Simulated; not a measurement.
**Single-point calculation of AlNi$_{2}$Si**

System: AlNi$_{2}$Si (P2₁, 8 atoms in the cell).
Method: DFT r2SCAN, scalar-relativistic, plane waves, PAW, no spin polarisation.

The structure derives from a Materials Project entry.

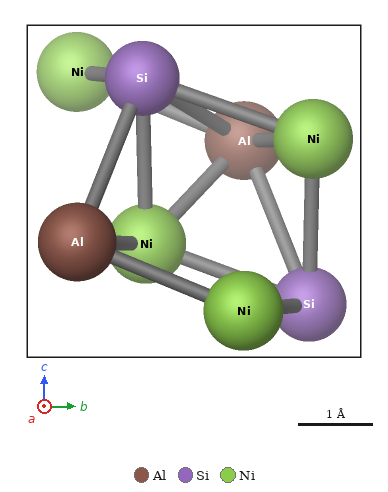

**Figure 1.** The structure (ball-and-stick view of the cell of the calculation, along the a axis). An atom can appear more than once, as a periodic image.

### Input file
```yaml
crystal:
  lattice:
    - [4.4801590498, 0.0, 0.0]
    - [0.0, 4.53011749, 0.0]
    - [-0.1415420943, 0.0, 4.5079622678]
  atoms:
    - { symbol: Al, position: [0.09450278, 0.64998589, 0.65274198] }
    - { symbol: Al, position: [0.90549722, 0.14998589, 0.34725802] }
    - { symbol: Si, position: [0.60123811, 0.34494664, 0.84021816] }
    - { symbol: Si, position: [0.39876189, 0.84494664, 0.15978184] }
    - { symbol: Ni, position: [0.40457371, 0.35682442, 0.34207564] }
    - { symbol: Ni, position: [0.59542629, 0.85682442, 0.65792436] }
    - { symbol: Ni, position: [0.88763456, 0.64824306, 0.14042518] }
    - { symbol: Ni, position: [0.11236544, 0.14824306, 0.85957482] }
basis:
  ecutwfc: 500
  fft_grid_basis: typed
kpoints:
  mp_grid: { grid: [8, 8, 8] }
hamiltonian:
  xc: r2scan
  pseudopotentials: { kind: paw }
scf:
  occupations: { method: gaussian, width: 0.05 }
  n_extra_bands: 8
output:
  forces: true
  stress: false
  eigenvalues: true
  bader: false
  write_density: false
  volumetric_format: npy
  band_densities:
    - { e_range: [-0.25, 0.25] }
    - { e_range: [-1.2, 0.0] }
    - { e_range: [0.0, 1.2] }
    - { e_range: [-13.7, -9.12] }
    - { e_range: [-9.12, -4.56] }
  dos:
    e_range: [-30, 8]
    de: 0.02
    method: { smearing: { sigma: 0.03, scheme: gaussian } }
    projected: { site_lists: { Al: [Al], Ni: [Ni], Si: [Si] } }
checkpoint:
  read: start.run
  write: ck
  compress: false
  write_wavefunctions: false
  write_every: 100000
```

Run as:
```bash
dft run input.yaml --threads 2 --pin off --max-ram 4096MiB --backend cpu --events-out ev --progress --plain --runs-dir out
```

### Log
```
scf.n_extra_bands = 8 over 43 filled bands (N_el = 86.0): the run solves 51 bands
Engine: dft, aarch64-unknown-linux-gnu
Pseudopotentials: kind: paw
Pseudopotential: Al, paw, valence charge 3, recommended cutoff 500 eV (meta_gga), Al.paw
Pseudopotential: Si, paw, valence charge 4, recommended cutoff 500 eV (meta_gga), Si.paw
Pseudopotential: Ni, paw, valence charge 18, recommended cutoff 500 eV (meta_gga), Ni.paw
Functional definition: r2SCAN
  parameter k0 = 0.174
  parameter k1 = 0.065
  parameter a1 = 4.9479
  exchange = r2scan_x(k0 = k0, k1 = k1, a1 = a1)
  correlation = r2scan_c
Crystal: 8 atoms, lattice volume = 91.492 Å³
Basis set: ecut = 500 eV, 2331 PW (Γ), exchange–correlation on 144×144×144 points (64 copies of the dense FFT grid, shifted against one another)
Bands: 51, of which v1, the nominal top of the filled ones, is band 43 counted from 1 (42 counted from 0)
Symmetry: 2 space group operations
Space group: P21 (ITA 4), of the structure as read, at distance tolerance 4.5e-5 Å
k-points: 170 of 512 (time reversal used)
Non-local potential: Al, projectors of the file, l = 0: 2, l = 1: 2, l = 2: 1
Non-local potential: Si, projectors of the file, l = 0: 2, l = 1: 2, l = 2: 2
Non-local potential: Ni, projectors of the file, l = 0: 3, l = 1: 2, l = 2: 3, l = 3: 1
PAW form: soft (Blöchl's): semilocal exchange-correlation on the pseudo side does not see the compensation charge
PAW frozen core: Al, regenerated for the run's functional (the file was generated under x = pbe(κ = 0.804, μ = 0.2195149727645171), c = pbe(β = 0.06672455060314922))
PAW frozen core: Si, regenerated for the run's functional (the file was generated under x = pbe(κ = 0.804, μ = 0.2195149727645171), c = pbe(β = 0.06672455060314922))
PAW frozen core: Ni, regenerated for the run's functional (the file was generated under x = pbe(κ = 0.804, μ = 0.2195149727645171), c = pbe(β = 0.06672455060314922))
PAW one-centre angular grid: Al, 302 points (default); XC on 160 Gauss nodes
PAW one-centre angular grid: Si, 302 points (default); XC on 160 Gauss nodes
PAW one-centre angular grid: Ni, 590 points (default); XC on 160 Gauss nodes
Initial density: read from a saved state, or passed on in memory by an earlier SCF of this step, an earlier step, the calling program or the single point that the run made first
Stability of the state it starts from, as read at its close in the unpolarized treatment: not read negative (Ritz values of 1 − χ₀K, real part plus size of imaginary part, from 0.93 to 0.98, by its mixing steps under the symmetry group of the SCF that read it)
Initial wavefunctions: pseudopotential atomic-orbital guess
Functional: x = r2scan, c = r2scan; τ floored in thin density (d = 2e-4 eV/Å³)
iter 1 solved again at ethr=7.58e-7 eV; its pass at ethr=3.10e-3 eV (dr2=6.52e-4 eV) is discarded
SCF iter   1: F=—  HF=-25744.693921 eV  |F-HF|=—  |Δ(HF+E_count)|=         —  Δρ=4.61e-6  dr2=2.06e-8  dr2_τ=2.43e-10  ethr=7.58e-7  ⟨swp⟩=3.0  Hψ=57889  notcnv=0
eigensolver tolerance schedule: the retry pair's looser diagonalisation over-reported the residual by 31689.82 of it (diagonalisation noise at an unbounded share of the residual, at the tolerance the schedule requests for it); recorded, not acted on — ethr = c·dr2/N_el stays at c = 1.0e-1
preconditioner: auto → Kerker (q_TF=auto, 2.700 Å⁻¹)  [metal: Δε(μ)=0.004 eV  Ē_g=7.160 eV  σ=0.050 eV  W_gap=0.04  n_scr=26 (ndim 8)  ℏωp=28.5 eV  f_vac=0.000  D(μ)=3.04/eV (n_scr^D=26)]
SCF iter   2: F=—  HF=-25744.693924 eV  |F-HF|=—  |Δ(HF+E_count)|=   3.58e-6  Δρ=6.14e-6  dr2=2.86e-8  dr2_τ=1.74e-10  ethr=2.39e-11  ⟨swp⟩=8.8  Hψ=44990  notcnv=0
SCF iter   3: F=-25744.693924 eV  HF=-25744.693924 eV  |F-HF|=1.70e-8  |Δ(HF+E_count)|=  8.22e-10  Δρ=5.04e-6  dr2=1.94e-8  dr2_τ=9.03e-11  ethr=2.39e-11  ⟨swp⟩=3.0  Hψ=31680  notcnv=0
SCF 1 converged in 3 iterations: F = -25744.693924 eV  dr2 = 1.94e-8
  greatest PAW one-centre occupation: 1.001 electrons in one spin orbital (limit 2), on the Ni atom at site 5 (counted from 0), in its partial waves of l = 1
NSCF: frozen V_eff on 11 k-points
SCF converged after 3 iterations
Free energy (F): -25744.693924 eV
Harris-Foulkes:  -25744.693924 eV  (|F-HF|=1.70e-8)
Internal energy: -25744.690127 eV  (E = F + TS)
E sigma→0 (E₀):  -25744.692026 eV
Entropy (-TS):   -0.003797 eV (-0.475 meV/atom)
Fermi energy:    15.432407 eV
--- Per-component energies (eV) ---
  E_band       = -1348.850702
  E_kinetic    = 1282.289283
  E_local      = -17606.737963  (includes V_loc(G=0)·N_el)
  E_nonlocal   = 2632.212474
  E_hartree    = 7608.801469
  E_xc         = -501.059178
  E_vxc        = -645.959918  (∫ρ·V_xc dr)
  E_paw        = -8571.122705  (= ΣΔE_a)
  E_vpaw       = -2271.547049  (= ΣTr[D̂ρ^β])
  E_aug_tail   = 0.000930  (compensation charges beyond the density's cutoff)
  E_vtau       = 43.286187  (kinetic-family band-sum trace: ∫τ·v_τ [+ j·A + Jᵃ·Aᵃ] dr)
  E_ewald      = -10587.601081
  E_core_change = -1.473356  (= ΣΔE_core)
  E_smearing   = -0.003797  (= −TS)
  E_closure    = 0.000000  (closes the sum)
  Σ components = -25744.693924   (vs F -25744.693924, Δ=0.00e0)
--- Forces (eV/Å), atoms counted from 1 ---
  atom   1  Al    -0.01355901    -0.00931588    -0.00291597
  atom   2  Al     0.01355901    -0.00931588     0.00291597
  atom   3  Si     0.00251002     0.01043551    -0.00648269
  atom   4  Si    -0.00251002     0.01043551     0.00648269
  atom   5  Ni     0.00893112     0.01670962    -0.02621964
  atom   6  Ni    -0.00893112     0.01670962     0.02621964
  atom   7  Ni    -0.02956206    -0.01783351     0.00839077
  atom   8  Ni     0.02956206    -0.01783351    -0.00839077
  max |Σ_I F_I| component: 8.53e-6 eV/Å
--- Band table (eV; the first three rows and the last of 170) ---
  k-point 0: bands = ["-92.0900", "-92.0874", "-92.0612", "-92.0592", "-51.0910", "-51.0860", "-51.0702", "-51.0539", "-51.0335", "-51.0282", "-50.9928", "-50.9856", "-50.9726", "-50.9643", "-50.9117", "-50.9086", "1.7497", "6.7777", "8.0535", "8.3905", "9.5276", "9.6907", "10.0804", "11.2896", "11.2929", "11.5552", "11.7251", "11.7939", "11.9197", "11.9334", "12.0179", "12.0398", "12.4600", "12.5314", "12.5538", "13.3838", "13.4762", "13.4795", "13.5222", "13.5326", "14.1867", "14.2880", "14.4125", "17.3762", "17.6803", "17.6976", "18.2456", "18.6978", "18.7177", "19.0039", "19.1966"]
  k-point 1: bands = ["-92.0900", "-92.0875", "-92.0612", "-92.0592", "-51.0911", "-51.0859", "-51.0699", "-51.0544", "-51.0334", "-51.0284", "-50.9924", "-50.9857", "-50.9723", "-50.9647", "-50.9119", "-50.9085", "1.8640", "6.4828", "7.9242", "8.5736", "9.3057", "9.7851", "10.4460", "10.8762", "11.3686", "11.6783", "11.7486", "11.8096", "11.8949", "11.9275", "11.9748", "12.1453", "12.4321", "12.5157", "12.6728", "13.3140", "13.3914", "13.4700", "13.4988", "13.6499", "14.1291", "14.1927", "14.7853", "16.9459", "17.1692", "17.4471", "17.6694", "18.9091", "18.9520", "19.1898", "19.8063"]
  k-point 2: bands = ["-92.0899", "-92.0875", "-92.0613", "-92.0592", "-51.0912", "-51.0858", "-51.0689", "-51.0556", "-51.0332", "-51.0291", "-50.9913", "-50.9859", "-50.9715", "-50.9656", "-50.9122", "-50.9082", "2.1992", "5.6664", "7.9680", "8.8641", "9.2326", "9.9278", "10.4045", "11.0016", "11.0983", "11.5680", "11.7776", "11.8628", "11.9458", "11.9489", "11.9912", "12.3056", "12.4296", "12.5331", "12.7731", "13.1346", "13.2843", "13.4113", "13.5371", "13.6467", "14.0459", "14.1351", "15.3982", "16.2605", "16.5972", "17.0105", "17.2885", "19.0313", "19.2295", "19.5126", "20.1157"]
  k-point 169: bands = ["-92.0886", "-92.0886", "-92.0603", "-92.0603", "-51.0884", "-51.0884", "-51.0638", "-51.0638", "-51.0307", "-51.0307", "-50.9838", "-50.9838", "-50.9741", "-50.9741", "-50.9088", "-50.9088", "5.4219", "5.4219", "7.3609", "7.3609", "8.1490", "8.1490", "8.7626", "8.7626", "11.6466", "11.6466", "11.7319", "11.7319", "11.9228", "11.9228", "12.0658", "12.0658", "12.9829", "12.9829", "13.0596", "13.0596", "13.1446", "13.1446", "13.2386", "13.2386", "14.0453", "14.0453", "14.0966", "14.0966", "20.6082", "20.6082", "21.8502", "21.8502", "22.0877", "22.0877", "22.7767"]
--- Band densities, each state counted as filled ---
  window                                       electrons  max residual (eV)  cut levels
  e_range: [-0.25, 0.25]                        1.324219             8.0e-5           0
  e_range: [-1.2, 0]                            2.468750             3.3e-6           0
  e_range: [0, 1.2]                             2.507812             1.2e-4           0
  e_range: [-13.7, -9.12]                       3.988281             1.4e-6           0
  e_range: [-9.12, -4.56]                      11.312500             2.4e-6           0
```

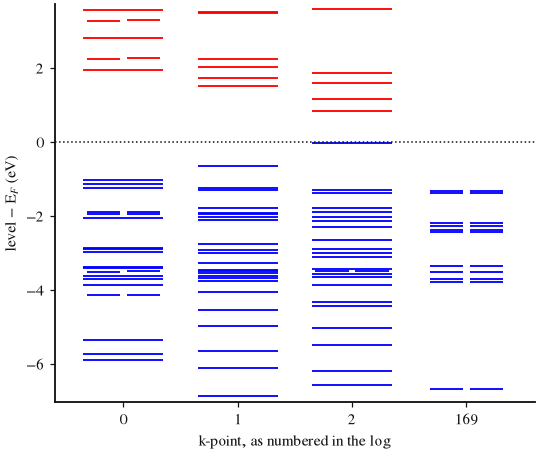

**Figure 2.** Kohn–Sham levels near the Fermi level (dotted) at the few k-points that the log prints; levels within 0.02 eV of each other stand side by side. The system is metallic on the full mesh.

### Key numbers

```csv
quantity,value
outcome,converged
space group (tolerance 0.01 Å),P2₁ (4)
electrons treated,86
free energy,−25744.6939 eV
Fermi energy,15.432 eV
gap on the k-point mesh,none (metallic)
largest force (length of the vector),0.036 eV/Å
hardware,"2 threads of Arm Neoverse N1, 98 GiB of memory available, shared host"
wall time,3.1 min (CPU time 6.1 min)
peak memory,0.98 GiB
```

### Remarks

The run has no spin polarisation, so a magnetic state may lie lower.
